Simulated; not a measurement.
# Optical response of a layer of HfS2 (model structure), part 2 of 2

Aim: how much light one layer of HfS2 (model structure) absorbs, and at which energies. The structure is a model built here, which may or may not match a known phase.

DFT, PBE, plane-wave PAW, default files, scalar-relativistic, independent-particle optical response without local fields.

So far: The structure; Relaxation.

### 3. Ground state and bands

First the ground state: is it a metal or has it a gap?

This step: DFT, PBE, plane-wave PAW, default files, scalar-relativistic, ground state.

The cell differs from the one that the last finished run ended in (c 29.615 → 17.890 Å).

Contents of input.yaml:

```yaml
crystal:
  lattice:
    - [3.6538336442, -8.07359e-05, 0.0]
    - [1.8269863171, 3.1642726341, 0.0]
    - [0.0, 0.0, 17.89]
  atoms:
    - { symbol: Hf, position: [-0.000334013, -0.000334013, 0.500000718] }
    - { symbol: S, position: [0.332912296, 0.332912296, 0.5807413478] }
    - { symbol: S, position: [0.666247117, 0.666247117, 0.4192586522] }
kpoints:
  mp_grid: { grid: [7, 7, 1] }
  band_path:
    path:
      - [0.0, 0.0, 0.0]
      - [0.0, -0.5, 0.0]
      - [0.33333333, -0.33333333, 0.0]
      - [0.0, 0.0, 0.0]
    npoints: 20
scf:
  occupations: { method: fermi_dirac, width: 0.05 }
  n_extra_bands: 7
hamiltonian:
  xc: pbe
  pseudopotentials: { kind: paw }
output:
  forces: true
  stress: true
  populations: true
  write_bands: true
  write_density: true
  write_potential: true
  elf: true
  volumetric_format: npy
```

The run is started by

```sh
> dft run input.yaml --threads 4 --pin off --max-ram 8192MiB --backend cpu --events-out ev --progress --plain --runs-dir out
```

Numbers of over 12 decimals in the logs are rounded to 6 here.

Output:

```text
[...]
Crystal: 3 atoms, lattice volume = 206.842 Å³
Basis set: ecut = 420 eV, 3935 PW (Γ), exchange–correlation on 50×50×240 points (8 copies of the dense FFT grid, shifted against one another)
Bands: 26, of which v1, the nominal top of the filled ones, is band 19 counted from 1 (18 counted from 0)
Symmetry: 2 space group operations
[...]
k-points: 16 of 49 (time reversal used)
[...]
SCF iter   1: F=—  HF=-17530.201285 eV  |F-HF|=—  |Δ(HF+E_count)|=         —  Δρ=9.07e-4  dr2=2.32e-3  ethr=1.77e-3  ⟨swp⟩=7.6  Hψ=2164  notcnv=0  defer=2
[...]
SCF iter   8: F=-17530.201648 eV  HF=-17530.201648 eV  |F-HF|=2.21e-9  |Δ(HF+E_count)|=   8.25e-9  Δρ=1.51e-6  dr2=8.12e-9  ethr=2.63e-10  ⟨swp⟩=11.4  Hψ=3254  notcnv=0
SCF 1 converged in 8 iterations: F = -17530.201648 eV  dr2 = 8.12e-9
[...]
NSCF: frozen V_eff on 61 k-points
SCF converged after 8 iterations
Free energy (F): -17530.201648 eV
[...]
Internal energy: -17530.201647 eV  (E = F + TS)
E sigma→0 (E₀):  -17530.201647 eV
Entropy (-TS):   -0.000000 eV (-0.000 meV/atom)
Fermi energy:    -0.799241 eV
[...]
--- Forces (eV/Å), atoms counted from 1 ---
  atom   1  Hf    -0.00158646    -0.00091590    -0.00024310
  atom   2  S      0.00082410     0.00047577     0.00747668
  atom   3  S      0.00076265     0.00044030    -0.00722179
  max |Σ_I F_I| component: 1.18e-5 eV/Å
--- Stress (GPa, compression-positive) ---
        0.002199       0.000023       0.000070
        0.000023       0.002172       0.000040
        0.000070       0.000040       0.016509
  P = ⅓ Tr σ = 0.0070 GPa (0.070 kbar)
--- Band table (eV; the first three rows and the last of 16) ---
  k-point 0: bands = [... 15 lower, -4.0477, -2.2651, -1.4447, -1.4447, 0.6263, 0.6263, 1.3784, 3.8650, ... 3 higher]
  k-point 1: bands = [... 15 lower, -3.9346, -2.6312, -1.9278, -1.9067, 0.5699, 1.2284, 1.7863, 3.5039, ... 3 higher]
  k-point 2: bands = [... 15 lower, -3.9342, -3.7752, -2.4116, -2.0545, 0.1540, 2.0594, 2.3697, 3.8148, ... 3 higher]
  k-point 15: bands = [... 15 lower, -3.7024, -3.6667, -3.1992, -2.7355, 0.5263, 2.4526, 2.4963, 4.2406, ... 3 higher]
--- Löwdin populations: 3 sites ---
  site symbol       q [e]
     0     Hf     25.2077
     1      S      6.3221
     2      S      6.3221
  spilling = 0.003898 (of n_electrons = 38.000000)
```

Wall time 1.9 s (4 threads of AMD EPYC 9R45, shared host); peak memory 0.63 GiB.

Reading the cycles: dr2 is the Hartree energy of the density residual (eV), the measure of convergence; HF is the Harris–Foulkes estimate of the energy, which meets the free energy F at convergence.

This step gave:

```
free energy                  : -17530.2016 eV
Fermi energy                 : -0.7992 eV
gap by band count            : 1.346 eV
electrons                    : 38
symmetry operations          : 2
gap on the path              : 1.314 eV
least direct gap on the path : 2.071 eV
```

There is a gap, 1.31 eV on the path, so no carriers' term is needed. The cell is left with forces up to 0.01 eV/Å after its relaxation.

Electronic bands along the path, in eV, zero at the Fermi level; v1 is the highest filled band, c1 the lowest empty one:

| point | v4 | v3 | v2 | v1 | c1 | c2 | c3 | c4 |
| --- | --- | --- | --- | --- | --- | --- | --- | --- |
| Γ | -3.25 | -1.47 | -0.65 | -0.65 | 1.43 | 1.43 | 2.18 | 4.66 |
| M | -3.02 | -2.87 | -1.88 | -1.70 | 0.67 | 3.43 | 3.48 | 5.58 |
| K | -4.01 | -2.45 | -2.45 | -2.38 | 2.13 | 2.98 | 2.98 | 5.26 |
| Γ | -3.25 | -1.47 | -0.65 | -0.65 | 1.43 | 1.43 | 2.18 | 4.66 |

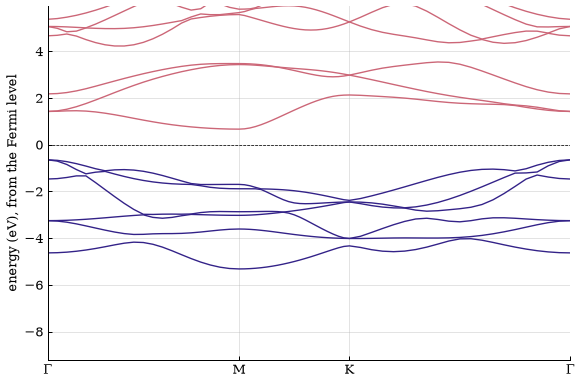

Electronic bands along the path; lines of filled and empty bands in two colours.

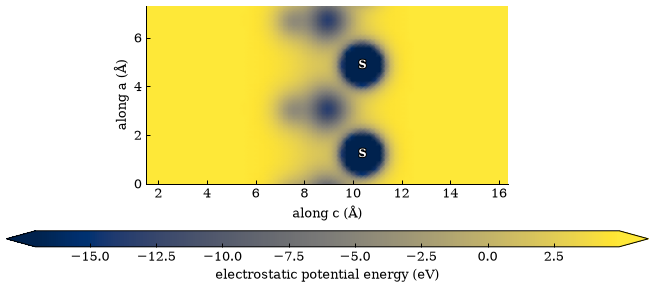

Electrostatic potential energy in the ca plane at fractional y = 0.333, with atoms of S within 0.2 Å of it. With pseudopotentials it is smooth inside the atoms' cores, unlike the true potential. The far vacuum is left out of the map.

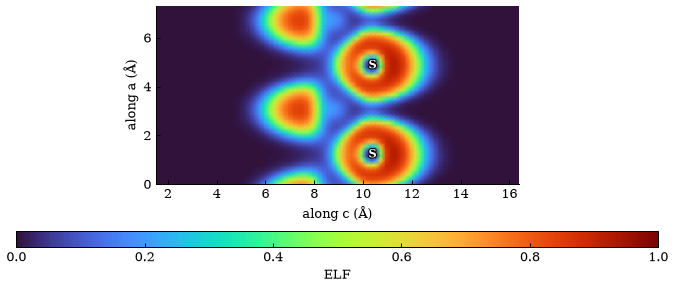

ELF in the ca plane at fractional y = 0.333, with atoms of S within 0.2 Å of it. It is the smooth field of the valence electrons, not physical close to the nuclei. The far vacuum is left out of the map.

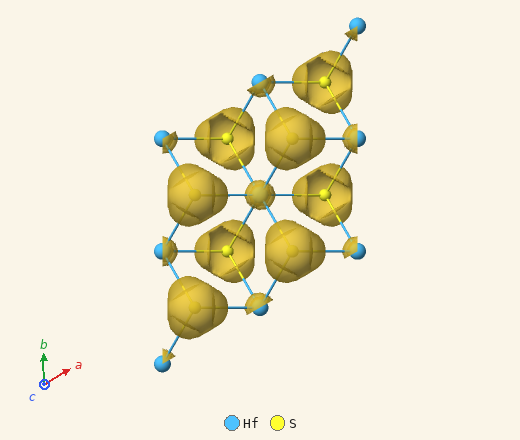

Surface of ELF = 0.84. 2×2×1 cells are drawn.

### 4. Spectrum

With the density converged, the vertical transitions are summed over the zone.

This step: DFT, PBE, plane-wave PAW, default files, scalar-relativistic, independent-particle optical response without local fields.

input.yaml, the sections that differ from step 3:

```yaml
kpoints:
  mp_grid: { grid: [7, 7, 1] }
scf:
  occupations: { method: fixed }
output:
  optics:
    e_range: [0, 15]
    de: 0.05
    sigma: 0.1
    nscf_kmesh: { grid: [18, 18, 1] }
    bands: { spectra_wanted_up_to: 15 }
# crystal, hamiltonian: as in step 3
```

Output:

```text
[...]
Crystal: 3 atoms, lattice volume = 206.842 Å³
Basis set: ecut = 420 eV, 3935 PW (Γ)
Bands: 23, of which v1, the nominal top of the filled ones, is band 19 counted from 1 (18 counted from 0)
Symmetry: 2 space group operations
[...]
k-points: 16 of 49 (time reversal used)
[...]
SCF iter   1: F=—  HF=-17530.200847 eV  |F-HF|=—  |Δ(HF+E_count)|=         —  Δρ=9.10e-4  dr2=2.06e-3  ethr=1.77e-3  ⟨swp⟩=5.4  Hψ=1601  notcnv=0  defer=24
[...]
SCF iter  11: F=-17530.201673 eV  HF=-17530.201673 eV  |F-HF|=2.18e-11  |Δ(HF+E_count)|=  2.18e-11  Δρ=2.40e-8  dr2=1.20e-12  ethr=1.00e-12  ⟨swp⟩=7.1  Hψ=1529  notcnv=0
SCF 1 converged in 11 iterations: F = -17530.201673 eV  dr2 = 1.20e-12
[...]
output.optics: what the bands over the 60 summed would add to eps1, eps2 and the energy-loss function is held between a lower and an upper bound (7 Lanczos steps). eps1, eps2 and their loss function (loss_summed_bands) are given on every row as the summed bands alone make them. Along an axis, on a row where the two bounds hold the loss function to about 1 % of the greater of itself and 0.5 % of |1/eps|, its cell (loss_completed) is given, with the completed eps1 and eps2 that it is formed of (a cell that is left empty reads nan in the table and null in the record). The two bounds hold it so along every axis on all 301 rows up to 15.000 eV. [rest of the remark cut]
SCF converged after 11 iterations
Free energy (F): -17530.201673 eV
[...]
Internal energy: -17530.201673 eV  (E = F + TS)
E sigma→0 (E₀):  -17530.201673 eV
Fermi energy:    -1.444548 eV
[...]
--- Band table (eV; the first three rows and the last of 16) ---
  k-point 0: bands = [... 15 lower, -4.0475, -2.2650, -1.4446, -1.4445, 0.6265, 0.6265, 1.3786, 3.8663]
  k-point 1: bands = [... 15 lower, -3.9344, -2.6310, -1.9277, -1.9065, 0.5700, 1.2286, 1.7865, 3.5043]
  k-point 2: bands = [... 15 lower, -3.9341, -3.7751, -2.4115, -2.0544, 0.1542, 2.0596, 2.3699, 3.8152]
  k-point 15: bands = [... 15 lower, -3.7023, -3.6666, -3.1990, -2.7354, 0.5264, 2.4527, 2.4964, 4.2407]
```

Run time: 25 s. Hardware: 4 threads; peak memory 1.9 GiB.

Read-outs, printed or worked out from the files:

```
static polarisability along x                         : 4.484 Å
onset (0.5 % absorbance, or the direct gap if higher) : 2.071 eV
strongest absorbance peak                             : 2.571 eV
peak absorbance                                       : 20.71 %
least direct gap on the mesh                          : 2.071 eV
bands summed                                          : 60
spectra valid up to                                   : 20.51 eV
program's estimate of the k-sum error in Im epsilon   : 0.12 %
electrons in the f-sum                                : 21.19
```

The absorbance of the free sheet, E ∥ x or y has structure finer than the step of the table below, so its rows give means over 1 eV, whole bins alone (the curve runs from 0 to 15 eV). Peaks (eV: height): 2.5: 20.6, 4.6: 7.08, 5.3: 18.2, 6.3: 18.4, 8.8: 12.0, 9.8: 11.6, 13.3: 9.44.

Table of absorbance of the free sheet, E ∥ x or y by photon energy; means over each step:

| photon energy (eV) | absorbance of the free sheet, E ∥ x or y (%) |
| --- | --- |
| 1 | 0 |
| 2 | 3.90 |
| 3 | 9.99 |
| 4 | 3.52 |
| 5 | 9.08 |
| 6 | 15.2 |
| 7 | 13.3 |
| 8 | 9.40 |
| 9 | 9.90 |
| 10 | 9.83 |
| 11 | 6.31 |
| 12 | 7.09 |
| 13 | 7.42 |
| 14 | 6.63 |

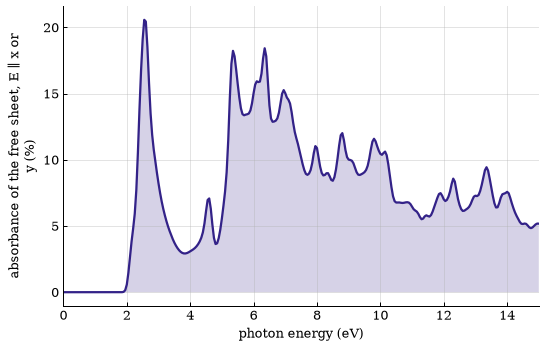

Absorbance of the free sheet, E ∥ x or y against photon energy.

The Im polarisability per area, E ∥ x or y has structure finer than the step of the table below, so its rows give means over 0.5 eV, whole bins alone (the curve runs from 0 to 15 eV). Peaks (eV: height): 2.55: 16.3, 5.35: 6.64.

The Im polarisability per area, E ∥ x or y by photon energy; means over each step:

```csv
photon energy (eV),"Im polarisability per area, E ∥ x or y (Å)"
1.5,0
2.0,1.26
2.5,11.6
3.0,5.04
3.5,1.84
4.0,1.27
4.5,1.96
5.0,2.24
5.5,5.34
6.0,4.59
6.5,4.36
7.0,3.78
7.5,2.44
8.0,2.14
8.5,1.90
9.0,2.04
9.5,1.73
10.0,1.90
10.5,1.18
11.0,0.982
11.5,0.852
12.0,1.03
12.5,0.955
13.0,0.945
13.5,1.00
14.0,0.861
14.5,0.604
```

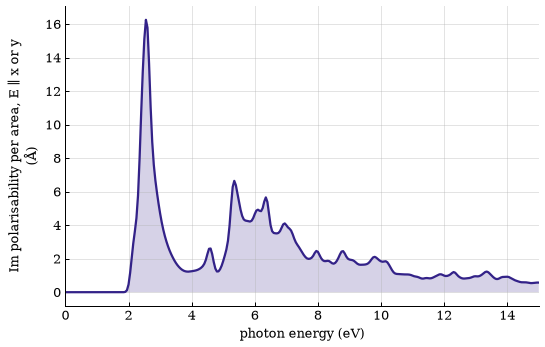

Im polarisability per area, E ∥ x or y against photon energy.

Table of Re polarisability per area, E ∥ x or y by photon energy:

```
photon energy (eV)  Re polarisability per area, E ∥ x or y (Å)
                 0                                        4.48
                 2                                        9.40
                 4                                        1.53
                 6                                        1.31
                 8                                       -1.10
                10                                       -1.17
                12                                      -0.716
                14                                      -0.903
```

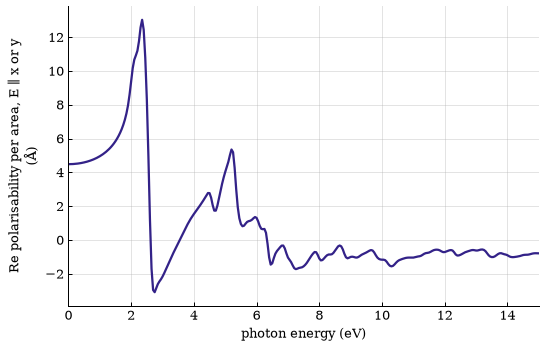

Re polarisability per area, E ∥ x or y against photon energy.

### 5. Static response with local fields

A static field by perturbation theory: the induced potential is included, and the Born charges come with it.

This step: DFT, PBE, plane-wave PAW, default files, scalar-relativistic, static field response by perturbation theory with local fields.

input.yaml, the sections that differ from step 4:

```yaml
crystal:
  lattice:
    - [3.6538336442, -8.07359e-05, 0.0]
    - [1.8269863171, 3.1642726341, 0.0]
    - [0.0, 0.0, 17.89]
  atoms:
    - { symbol: Hf, position: [-0.000334013, -0.000334013, 0.500000718] }
    - { symbol: S, position: [0.332912296, 0.332912296, 0.5807413478] }
    - { symbol: S, position: [0.666247117, 0.666247117, 0.4192586522] }
  periodic: [true, true, false]
dielectric: {}
# kpoints, scf, hamiltonian: as in step 4
# output: removed
```

Output:

```text
[...]
Crystal: 3 atoms, lattice volume = 341.975 Å³
Basis set: ecut = 420 eV, 6567 PW (Γ), exchange–correlation on 50×50×400 points (8 copies of the dense FFT grid, shifted against one another)
Bands: 23, of which v1, the nominal top of the filled ones, is band 19 counted from 1 (18 counted from 0)
Symmetry: 2 space group operations
k-points: 25 of 49 (irreducible under 1 space group operation, time reversal used)
[...]
SCF iter   1: F=—  HF=-17530.199718 eV  |F-HF|=—  |Δ(HF+E_count)|=         —  Δρ=6.90e-4  dr2=1.98e-3  ethr=1.77e-3  ⟨swp⟩=7.4  Hψ=3164  notcnv=0  defer=45
[...]
SCF iter  10: F=-17530.201651 eV  HF=-17530.201651 eV  |F-HF|=1.06e-9  |Δ(HF+E_count)|=   5.57e-9  Δρ=1.82e-7  dr2=8.84e-11  ethr=1.00e-12  ⟨swp⟩=13.6  Hψ=4261  notcnv=0
SCF 1 converged in 10 iterations: F = -17530.201651 eV  dr2 = 8.84e-11
[...]
DFPT response loops at Γ: preconditioner auto → none (the input reference at scf.mixing.eps_inf says where Resta's filter doesn't serve); β = 0.50; Broyden in place of MSR1
── the response to a field inside a basis, on 12×12×1 k-points: an SCF that follows is theirs, and a resumed run solves both again ──
Bands: 20, of which v1, the nominal top of the filled ones, is band 19 counted from 1 (18 counted from 0)
k-points: 42 of 144 (time reversal used)
[...]
Eigensolver: Dense (42 Hₖ)
SCF iter   1: F=—  HF=-17530.199453 eV  |F-HF|=—  |Δ(HF+E_count)|=         —  Δρ=1.04e-4  dr2=3.59e-5  ethr=1.00e-1
[...]
SCF iter   6: F=-17530.199451 eV  HF=-17530.199451 eV  |F-HF|=2.47e-9  |Δ(HF+E_count)|=   3.82e-7  Δρ=2.05e-6  dr2=8.34e-9  ethr=1.43e-9
SCF 1 converged in 6 iterations: F = -17530.199451 eV  dr2 = 8.34e-9
[...]
SCF converged after 10 iterations
Free energy (F): -17530.201651 eV
[...]
Internal energy: -17530.201651 eV  (E = F + TS)
E sigma→0 (E₀):  -17530.201651 eV
Fermi energy:    -6.408713 eV
[...]
--- Band table (eV; the first three rows and the last of 25) ---
  k-point 0: bands = [... 15 lower, -9.0117, -7.2291, -6.4087, -6.4087, -4.3377, -4.3376, -3.5856, -1.0922]
  k-point 1: bands = [... 15 lower, -8.8986, -7.5952, -6.8918, -6.8707, -4.3941, -3.7356, -3.1776, -1.4603]
  k-point 2: bands = [... 15 lower, -8.8982, -8.7393, -7.3756, -7.0185, -4.8100, -2.9046, -2.5943, -1.1493]
  k-point 24: bands = [... 15 lower, -8.6664, -8.6307, -8.1632, -7.6995, -4.4377, -2.5114, -2.4677, -0.7234]
--- Dielectric response (ions clamped): 3 representative field directions + reference, inside a basis on a mesh of 144 k-points (Σ response iterations 21) ---
  ε∞ (high-frequency dielectric tensor):
        2.767947    -0.001340     0.000000
       -0.001340     2.769495     0.000000
        0.000000     0.000000     1.158119
  α∞ (the layer's polarisability for a field applied outside it; Å, Gaussian; ε∞ is over the cell's 29.578 Å):
        4.161272    -0.003154     0.000001
       -0.003154     4.164914     0.000001
        0.000001     0.000001     0.372169
  Born effective charges Z* (e; rows j = field, columns β = displacement):
    site 0:
         6.70150   -0.00645   -0.00067
        -0.00645    6.70896   -0.00039
        -0.00008   -0.00004    0.41735
    site 1:
        -3.35151    0.00248    0.00027
         0.00248   -3.35437    0.00015
         0.00004    0.00003   -0.20879
    site 2:
        -3.34999    0.00398    0.00040
         0.00398   -3.35458    0.00023
         0.00003    0.00002   -0.20856
  Z* charge neutrality: 6.523e-3 e pre-enforcement
  solved inside a basis spanned on kpoints, on 12×12×1 k-points, its susceptibility summed on 16×16×1: ε∞ is read to err by 9.4e-3, Z* by 6.1e-2 e (field_mesh: kpoints solves on kpoints); Z* is corrected for what the basis lacks
```

Wall time 21 s (4 threads); peak memory 1.4 GiB.

This step gave:

```
static polarisability along x : 4.161 Å
```

Polarisability per area with local fields (Å):

```
4.16 0.00 0.00
0.00 4.16 0.00
0.00 0.00 0.37
```

Diagonal elements. Born, by row:

```
atom  Z*xx (e)  Z*yy (e)  Z*zz (e)
 Hf1     6.702     6.709     0.417
  S2    -3.352    -3.354    -0.209
  S3     -3.35    -3.355    -0.209
```

The principal values of the polarisability per area with local fields are 0.37, 4.16 and 4.17 Å.

### 6. Summary of results

| Quantity | Value |
| --- | --- |
| gap on the path | 1.31 eV |
| least direct gap on the path | 2.07 eV |
| static polarisability along x | 4.48 Å |
| onset (0.5 % absorbance, or the direct gap if higher) | 2.07 eV |
| strongest absorbance peak | 2.57 eV |
| peak absorbance | 20.7 % |
| static polarisability along x (static response with local fields) | 4.16 Å |

**Reading.** At this level (PBE, independent particles) the HfS2 sheet has a static in-plane polarisability of 4.48 Å (4.16 Å with local fields) and absorbs 5.9 % of green light at normal incidence. The gap is indirect (1.31 eV), so absorption without phonons can begin only at the direct gap of 2.07 eV. Lines 0.1 eV wide carry a tail of absorption under the direct gap, past the threshold already at 1.99 eV. In the base run the highest peak of the absorbance is 20.7 % of normally incident light, at 2.57 eV (E ∥ x, up to 15 eV). With local fields and the functional's kernel the static response is 4.16 against 4.48 for independent particles (-7 %). In the base spectrum excitons and phonon-assisted transitions are missing, and so are local fields; PBE gaps are as a rule too small, which pulls the onset down and the polarisability up. In the base run ε includes the program's bounded estimate of what the bands above those summed add. Spin-orbit coupling is left out although heavy atoms are present. In the base run the cell is 17.9 Å high, and the in-plane polarisability is (ε − 1) times that height over 4π; a run in another cell uses its own height.

[Logs are printed without paths, hosts, clocks, repeated set-up lines and the standing remarks that a program may print on its own settings, such as how far it seeks lower states.]

[Hosts, paths, dates, database ids (printed as entryN), source tags and the programs' standing remarks are cut or masked in the printed files.]
